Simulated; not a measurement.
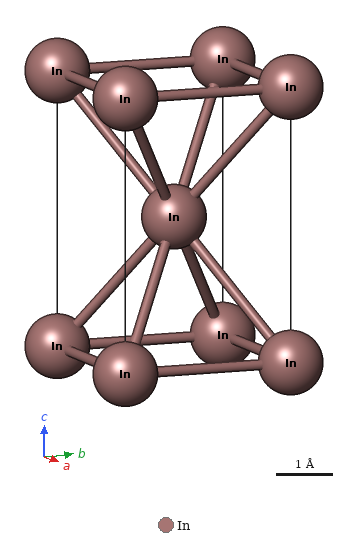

Figure 1. The starting structure (ball-and-stick view of the cell 2 times as large as that of the calculation, set on its symmetry axes, seen slightly off an axis). Near neighbours in the crystal (not all of them lie inside the picture): In has 12 In at 3.19 to 3.37 Å.

In: geometry relaxation (part 1 of 2)

- system: In (I4/mmm, 1 atom in the cell)
- method: DFT PBEsol, scalar-relativistic, plane waves, PAW, no spin polarisation

The structure derives from an entry of the Crystallography Open Database.

## Input file
```yaml
crystal:
  lattice:
    - [-1.597442621, 1.597442621, 2.498673411]
    - [1.597442621, -1.597442621, 2.498673411]
    - [1.597442621, 1.597442621, -2.498673411]
  atoms:
    - { symbol: In, position: [0.0, 0.0, 0.0] }
basis:
  ecutwfc: 420
kpoints:
  mp_grid: { grid: [20, 20, 20] }
hamiltonian:
  xc: pbesol
scf:
  occupations: { method: fermi_dirac, width: 0.15 }
output:
  forces: true
  stress: true
  eigenvalues: true
  write_density: true
  write_potential: true
  elf: true
  volumetric_format: npy
relax:
  adjacent_minimum: "off"
  f_tol: 0.001
  max_steps: 60
  cell: { stress_tol: 0.01 }
```

Run on 1 thread of Intel Xeon @ 2.50GHz (Skylake/Cascade Lake), 64 GiB of memory available, shared host.

Command:
```bash
dft run input.yaml --threads 1 --pin off --max-ram 2560MiB --backend cpu --events-out ev --progress --plain --runs-dir out
```

## What the program printed
```
Engine: dft, x86_64-unknown-linux-gnu
Pseudopotentials: kind: paw
Pseudopotential: In, paw, valence charge 13, recommended cutoff 420 eV (normal), In.paw
Functional definition: PBEsol
  exchange = pbesol_x
  correlation = pbesol_c
Crystal: 1 atoms, lattice volume = 25.505 Å³
Basis set: ecut = 420 eV, 501 PW (Γ), exchange–correlation on 48×48×48 points (8 copies of the dense FFT grid, shifted against one another)
Bands: 11, of which v1, the nominal top of the filled ones, is band 7 counted from 1 (6 counted from 0)
Symmetry: 16 space group operations
Space group: I4/mmm (ITA 139), of the structure as read, at distance tolerance 2.9e-5 Å
k-points: 641 of 8000
Non-local potential: In, projectors of the file, l = 0: 2, l = 1: 2, l = 2: 2, l = 3: 2
PAW form: soft (Blöchl's): semilocal exchange-correlation on the pseudo side does not see the compensation charge
PAW frozen core: In, regenerated for the run's functional, and the local potential with it (the file was generated under x = pbe(κ = 0.804, μ = 0.2195149727645171), c = pbe(β = 0.06672455060314922))
PAW one-centre angular grid: In, 590 points (default); XC on 64 Gauss nodes
Initial density: superposition of atomic densities (neutral atoms: chi_scale 0, normalization atom), corrected by the library's trained network
Initial wavefunctions: pseudopotential atomic-orbital guess
Functional: x = pbesol(κ = 0.804, μ = 0.12345679012345678), c = pbesol(β = 0.046)
SCF iter   1: F=—  HF=-5525.425426 eV  |F-HF|=—  |Δ(HF+E_count)|=         —  Δρ=3.21e-3  dr2=2.44e-3  ethr=1.77e-3  ⟨swp⟩=5.0  Hψ=41298  notcnv=0
preconditioner: auto → none  [metal: Δε(μ)=0.004 eV  Ē_g=19.746 eV  σ=0.150 eV  W_gap=0.01  n_scr=8 (ndim 8)  ℏωp=26.5 eV  f_vac=0.000  D(μ)=0.45/eV (n_scr^D=0)  sad-step TF]
SCF iter   2: F=—  HF=-5525.423777 eV  |F-HF|=—  |Δ(HF+E_count)|=   1.65e-3  Δρ=1.30e-3  dr2=5.13e-4  ethr=1.88e-5  ⟨swp⟩=1.9  Hψ=14774  notcnv=0
SCF iter   3: F=—  HF=-5525.423567 eV  |F-HF|=—  |Δ(HF+E_count)|=   2.11e-4  Δρ=3.54e-4  dr2=1.58e-5  ethr=3.95e-6  ⟨swp⟩=2.0  Hψ=11029  notcnv=0
SCF iter   4: F=—  HF=-5525.423561 eV  |F-HF|=—  |Δ(HF+E_count)|=   5.78e-6  Δρ=7.70e-5  dr2=1.31e-6  ethr=1.22e-7  ⟨swp⟩=2.0  Hψ=10823  notcnv=0
iter 5 did not close the SCF: its close was put off for the readings that it lacked (scf_convergence_deferred on its scf_iter line)
SCF iter   5: F=-5525.423560 eV  HF=-5525.423560 eV  |F-HF|=4.06e-9  |Δ(HF+E_count)|=   6.25e-7  Δρ=5.19e-6  dr2=9.36e-9  ethr=1.00e-8  ⟨swp⟩=2.0  Hψ=10776  notcnv=0
SCF iter   6: F=-5525.423560 eV  HF=-5525.423560 eV  |F-HF|=2.27e-11  |Δ(HF+E_count)|=  5.64e-10  Δρ=8.36e-7  dr2=1.08e-10  ethr=7.20e-11  ⟨swp⟩=6.4  Hψ=43274  notcnv=0
SCF 1 converged in 6 iterations: F = -5525.423560 eV  dr2 = 1.08e-10
  greatest PAW one-centre occupation: 0.982 electrons in one spin orbital (limit 2), on the In atom at site 0 (counted from 0), in its partial waves of l = 2
relax step   1: F+E_penalty+E_count = -5525.42356043 eV  Δ(F+E_penalty+E_count) = +0.000e0 eV  max|allowed force component| = 0.000e0 eV/Å  Δτ_max = 0.0000 Å  P = +0.189 GPa  Ω = 25.505 Å³  (6 SCF iters, dr2 threshold 1.00e-7 eV, accepted)
Crystal: 1 atoms, lattice volume = 25.609 Å³
Initial density: handed on by an earlier stage of this run
Initial wavefunctions: those handed on with the density
iter 1 solved again at ethr=2.88e-8 eV; its pass at ethr=3.10e-3 eV (dr2=3.74e-6 eV) is discarded
SCF iter   1: F=—  HF=-5525.423648 eV  |F-HF|=—  |Δ(HF+E_count)|=         —  Δρ=1.15e-4  dr2=4.10e-6  ethr=2.88e-8  ⟨swp⟩=3.1  Hψ=60103  notcnv=0
preconditioner: auto → none  [metal: Δε(μ)=0.003 eV  Ē_g=19.795 eV  σ=0.150 eV  W_gap=0.01  n_scr=8 (ndim 8)  ℏωp=26.5 eV  f_vac=0.000  D(μ)=0.45/eV (n_scr^D=0)]
SCF iter   2: F=—  HF=-5525.423647 eV  |F-HF|=—  |Δ(HF+E_count)|=   1.31e-6  Δρ=5.94e-5  dr2=4.87e-7  ethr=2.88e-8  ⟨swp⟩=2.6  Hψ=11996  notcnv=0
SCF iter   3: F=-5525.423647 eV  HF=-5525.423647 eV  |F-HF|=1.63e-9  |Δ(HF+E_count)|=   2.52e-8  Δρ=1.72e-5  dr2=4.97e-8  ethr=7.69e-10  ⟨swp⟩=8.7  Hψ=45651  notcnv=0
SCF 2 converged in 3 iterations: F = -5525.423647 eV  dr2 = 4.97e-8
relax step   2: F+E_penalty+E_count = -5525.42364711 eV  Δ(F+E_penalty+E_count) = -8.667e-5 eV  max|allowed force component| = 0.000e0 eV/Å  Δτ_max = 0.0000 Å  P = +0.006 GPa  Ω = 25.609 Å³  energy of the carried Pulay correction = -2.518e-5 eV  (3 SCF iters, dr2 threshold 1.00e-7 eV, accepted)
Crystal: 1 atoms, lattice volume = 25.651 Å³
Basis set: ecut = 420 eV, 525 PW (Γ), exchange–correlation on 48×48×48 points (8 copies of the dense FFT grid, shifted against one another)
iter 1 solved again at ethr=5.89e-8 eV; its pass at ethr=3.10e-3 eV (dr2=7.65e-6 eV) is discarded
SCF iter   1: F=—  HF=-5525.423715 eV  |F-HF|=—  |Δ(HF+E_count)|=         —  Δρ=1.11e-4  dr2=3.16e-6  ethr=5.89e-8  ⟨swp⟩=3.3  Hψ=59940  notcnv=0
preconditioner: auto → none  [metal: Δε(μ)=0.013 eV  Ē_g=19.782 eV  σ=0.150 eV  W_gap=0.02  n_scr=8 (ndim 8)  ℏωp=26.4 eV  f_vac=0.000  D(μ)=0.46/eV (n_scr^D=0)]
SCF iter   2: F=—  HF=-5525.423715 eV  |F-HF|=—  |Δ(HF+E_count)|=   4.23e-7  Δρ=5.66e-5  dr2=5.79e-7  ethr=2.43e-8  ⟨swp⟩=2.0  Hψ=10844  notcnv=0
SCF iter   3: F=-5525.423715 eV  HF=-5525.423715 eV  |F-HF|=1.72e-8  |Δ(HF+E_count)|=   3.01e-8  Δρ=1.14e-5  dr2=2.99e-8  ethr=2.79e-10  ⟨swp⟩=7.7  Hψ=47517  notcnv=0
SCF 3 converged in 3 iterations: F = -5525.423715 eV  dr2 = 2.99e-8
relax step   3: F+E_penalty+E_count = -5525.42371475 eV  Δ(F+E_penalty+E_count) = -6.764e-5 eV  max|allowed force component| = 0.000e0 eV/Å  Δτ_max = 0.0000 Å  P = -0.065 GPa  Ω = 25.651 Å³  energy of the carried Pulay correction = -3.524e-5 eV  (3 SCF iters, dr2 threshold 3.63e-8 eV, accepted)
Crystal: 1 atoms, lattice volume = 25.729 Å³
Basis set: ecut = 420 eV, 517 PW (Γ), exchange–correlation on 48×48×48 points (8 copies of the dense FFT grid, shifted against one another)
iter 1 solved again at ethr=4.74e-7 eV; its pass at ethr=3.10e-3 eV (dr2=6.16e-5 eV) is discarded
SCF iter   1: F=—  HF=-5525.423990 eV  |F-HF|=—  |Δ(HF+E_count)|=         —  Δρ=4.49e-4  dr2=5.05e-5  ethr=4.74e-7  ⟨swp⟩=2.7  Hψ=62027  notcnv=0
preconditioner: auto → none  [metal: Δε(μ)=0.008 eV  Ē_g=19.760 eV  σ=0.150 eV  W_gap=0.01  n_scr=8 (ndim 8)  ℏωp=26.4 eV  f_vac=0.000  D(μ)=0.45/eV (n_scr^D=0)]
SCF iter   2: F=—  HF=-5525.423986 eV  |F-HF|=—  |Δ(HF+E_count)|=   3.37e-6  Δρ=2.20e-4  dr2=1.03e-5  ethr=3.88e-7  ⟨swp⟩=1.0  Hψ=7051  notcnv=0
SCF iter   3: F=—  HF=-5525.423987 eV  |F-HF|=—  |Δ(HF+E_count)|=   7.18e-7  Δρ=3.93e-5  dr2=3.09e-7  ethr=7.90e-8  ⟨swp⟩=1.0  Hψ=7054  notcnv=0
SCF iter   4: F=-5525.423987 eV  HF=-5525.423987 eV  |F-HF|=4.31e-10  |Δ(HF+E_count)|=   8.39e-8  Δρ=7.74e-6  dr2=8.65e-9  ethr=6.45e-10  ⟨swp⟩=9.0  Hψ=49220  notcnv=0
SCF 4 converged in 4 iterations: F = -5525.423987 eV  dr2 = 8.65e-9
relax step   4: F+E_penalty+E_count = -5525.42398709 eV  Δ(F+E_penalty+E_count) = -2.723e-4 eV  max|allowed force component| = 0.000e0 eV/Å  Δτ_max = 0.0000 Å  P = -0.196 GPa  Ω = 25.729 Å³  energy of the carried Pulay correction = -5.484e-5 eV  (4 SCF iters, dr2 threshold 8.39e-8 eV, accepted)
Crystal: 1 atoms, lattice volume = 25.711 Å³
Basis set: ecut = 420 eV, 533 PW (Γ), exchange–correlation on 48×48×48 points (8 copies of the dense FFT grid, shifted against one another)
iter 1 solved again at ethr=4.56e-7 eV; its pass at ethr=3.10e-3 eV (dr2=5.93e-5 eV) is discarded
SCF iter   1: F=—  HF=-5525.424140 eV  |F-HF|=—  |Δ(HF+E_count)|=         —  Δρ=4.52e-4  dr2=4.79e-5  ethr=4.56e-7  ⟨swp⟩=2.7  Hψ=62205  notcnv=0
preconditioner: auto → none  [metal: Δε(μ)=0.004 eV  Ē_g=19.757 eV  σ=0.150 eV  W_gap=0.01  n_scr=8 (ndim 8)  ℏωp=26.4 eV  f_vac=0.000  D(μ)=0.45/eV (n_scr^D=0)]
SCF iter   2: F=—  HF=-5525.424140 eV  |F-HF|=—  |Δ(HF+E_count)|=   1.71e-7  Δρ=2.21e-4  dr2=1.06e-5  ethr=3.68e-7  ⟨swp⟩=1.0  Hψ=7051  notcnv=0
SCF iter   3: F=-5525.424141 eV  HF=-5525.424141 eV  |F-HF|=1.48e-8  |Δ(HF+E_count)|=   9.47e-7  Δρ=1.51e-5  dr2=3.65e-8  ethr=7.69e-10  ⟨swp⟩=8.3  Hψ=47868  notcnv=0
SCF 5 converged in 3 iterations: F = -5525.424141 eV  dr2 = 3.65e-8
relax step   5: F+E_penalty+E_count = -5525.42414072 eV  Δ(F+E_penalty+E_count) = -1.536e-4 eV  max|allowed force component| = 0.000e0 eV/Å  Δτ_max = 0.0000 Å  P = -0.164 GPa  Ω = 25.711 Å³  energy of the carried Pulay correction = -5.177e-5 eV  (3 SCF iters, dr2 threshold 1.00e-7 eV, accepted)
Crystal: 1 atoms, lattice volume = 25.654 Å³
iter 1 solved again at ethr=5.91e-9 eV; its pass at ethr=3.10e-3 eV (dr2=7.68e-7 eV) is discarded
SCF iter   1: F=—  HF=-5525.424195 eV  |F-HF|=—  |Δ(HF+E_count)|=         —  Δρ=5.21e-5  dr2=7.79e-7  ethr=5.91e-9  ⟨swp⟩=3.0  Hψ=59683  notcnv=0
preconditioner: auto → none  [metal: Δε(μ)=0.003 eV  Ē_g=19.768 eV  σ=0.150 eV  W_gap=0.01  n_scr=8 (ndim 8)  ℏωp=26.4 eV  f_vac=0.000  D(μ)=0.45/eV (n_scr^D=0)]
SCF iter   2: F=—  HF=-5525.424195 eV  |F-HF|=—  |Δ(HF+E_count)|=   2.30e-7  Δρ=2.85e-5  dr2=1.11e-7  ethr=5.91e-9  ⟨swp⟩=2.7  Hψ=11789  notcnv=0
SCF iter   3: F=-5525.424195 eV  HF=-5525.424195 eV  |F-HF|=1.05e-9  |Δ(HF+E_count)|=   5.00e-9  Δρ=6.85e-6  dr2=9.32e-9  ethr=5.17e-10  ⟨swp⟩=8.0  Hψ=41208  notcnv=0
SCF 6 converged in 3 iterations: F = -5525.424195 eV  dr2 = 9.32e-9
relax step   6: F+E_penalty+E_count = -5525.42419515 eV  Δ(F+E_penalty+E_count) = -5.444e-5 eV  max|allowed force component| = 0.000e0 eV/Å  Δτ_max = 0.0000 Å  P = -0.067 GPa  Ω = 25.654 Å³  energy of the carried Pulay correction = -3.826e-5 eV  (3 SCF iters, dr2 threshold 6.72e-8 eV, accepted)
Crystal: 1 atoms, lattice volume = 25.614 Å³
iter 1 solved again at ethr=2.39e-9 eV; its pass at ethr=3.10e-3 eV (dr2=3.11e-7 eV) is discarded
SCF iter   1: F=—  HF=-5525.424213 eV  |F-HF|=—  |Δ(HF+E_count)|=         —  Δρ=4.09e-5  dr2=5.43e-7  ethr=2.39e-9  ⟨swp⟩=3.8  Hψ=59933  notcnv=0
preconditioner: auto → none  [metal: Δε(μ)=0.005 eV  Ē_g=19.777 eV  σ=0.150 eV  W_gap=0.01  n_scr=8 (ndim 8)  ℏωp=26.5 eV  f_vac=0.000  D(μ)=0.45/eV (n_scr^D=0)]
SCF iter   2: F=—  HF=-5525.424213 eV  |F-HF|=—  |Δ(HF+E_count)|=   2.06e-7  Δρ=2.20e-5  dr2=6.28e-8  ethr=2.39e-9  ⟨swp⟩=2.0  Hψ=11163  notcnv=0
SCF iter   3: F=-5525.424213 eV  HF=-5525.424213 eV  |F-HF|=5.57e-10  |Δ(HF+E_count)|=   5.72e-9  Δρ=6.39e-6  dr2=6.70e-9  ethr=8.90e-11  ⟨swp⟩=7.8  Hψ=40685  notcnv=0
SCF 7 converged in 3 iterations: F = -5525.424213 eV  dr2 = 6.70e-9
relax step   7: F+E_penalty+E_count = -5525.42421285 eV  Δ(F+E_penalty+E_count) = -1.770e-5 eV  max|allowed force component| = 0.000e0 eV/Å  Δτ_max = 0.0000 Å  P = +0.001 GPa  Ω = 25.614 Å³  energy of the carried Pulay correction = -2.883e-5 eV  (3 SCF iters, dr2 threshold 1.16e-8 eV, accepted)
Initial wavefunctions: pseudopotential atomic-orbital guess (no wavefunctions were taken with the density)
iter 1 solved again at ethr=4.58e-8 eV; its pass at ethr=3.10e-3 eV (dr2=5.95e-6 eV) is discarded
```
